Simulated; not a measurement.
# LiCl: thermopower of holes and electrons

LiCl (space group Fm3̄m, No. 225), with a = 5.130 Å. The bands were computed in Quantum ESPRESSO with LDA on 18 × 18 × 18 k-points. The curves assume rigid bands and one relaxation time τ for all carriers.

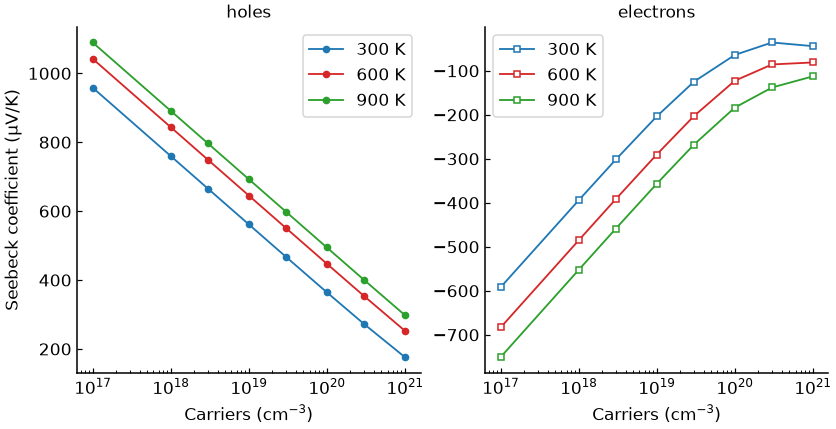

At 300 K and 10²⁰ carriers per cm³, S is 364 µV/K for holes and −64 µV/K for electrons. The density-of-states masses at 300 K, all valleys counted, are 11 m_e for holes and 0.47 m_e for electrons; the heavier side has the larger |S|. Heating from 300 to 900 K raises |S| at every doping shown. A crystal with so wide a gap can hardly be doped like this; the curves show what its bands alone would give.

Wall times in the study that this comes from, which may hold more runs than are used here (LDA, LiCl, 2 atoms), on shared hosts:

| program | run | k-mesh | cutoff | dense mesh | hardware | runs | wall time |
| --- | --- | --- | --- | --- | --- | --- | --- |
| Quantum ESPRESSO's pw.x | SCF | 6×6×6 | 74 Ry | – | 4 MPI ranks of Intel Xeon Platinum 8259CL at 2.50GHz (Skylake/Cascade Lake) | 7 | 2.6 to 4.2 s each |
| Quantum ESPRESSO's pw.x | SCF | 8×8×8 | 74 Ry | – | 4 MPI ranks of Intel Xeon Platinum 8259CL at 2.50GHz (Skylake/Cascade Lake) | 1 | 4.4 s |
| Quantum ESPRESSO's pw.x | states at fixed density | 22×22×22 | 74 Ry | 22×22×22 | 4 MPI ranks of Intel Xeon Platinum 8259CL at 2.50GHz (Skylake/Cascade Lake) | 1 | 34 s |
| Quantum ESPRESSO's pw.x | bands at fixed density | – | 74 Ry | – | 4 MPI ranks of Intel Xeon Platinum 8259CL at 2.50GHz (Skylake/Cascade Lake) | 9 | 2.4 to 23 s each |
| Quantum ESPRESSO's ph.x | phonons by linear response | 8×8×8 | 74 Ry | – | 4 MPI ranks of Intel Xeon Platinum 8259CL at 2.50GHz (Skylake/Cascade Lake) | 1 | 41 s |
| Quantum ESPRESSO's dynmat.x | zone-centre modes, IR and Raman | 8×8×8 | 74 Ry | – | 1 thread of Intel Xeon Platinum 8259CL at 2.50GHz (Skylake/Cascade Lake) | 2 | 0.62 s each |
| Quantum ESPRESSO's pw.x | SCF | 8×8×8 | 45 Ry | – | 4 MPI ranks of Intel Xeon Platinum 8259CL at 2.50GHz (Skylake/Cascade Lake) | 1 | 3.6 s |
| Quantum ESPRESSO's pw.x | states at fixed density | 18×18×18 | 45 Ry | 18×18×18 | 4 MPI ranks of Intel Xeon Platinum 8259CL at 2.50GHz (Skylake/Cascade Lake) | 1 | 14 s |
| Quantum ESPRESSO's pw.x | bands at fixed density | – | 45 Ry | – | 4 MPI ranks of Intel Xeon Platinum 8259CL at 2.50GHz (Skylake/Cascade Lake) | 3 | 2.7 to 14 s each |

Each time is that of one step. Some steps read the files of earlier runs, which need not all be listed here.

[This study's Quantum ESPRESSO runs used version 7.5.]
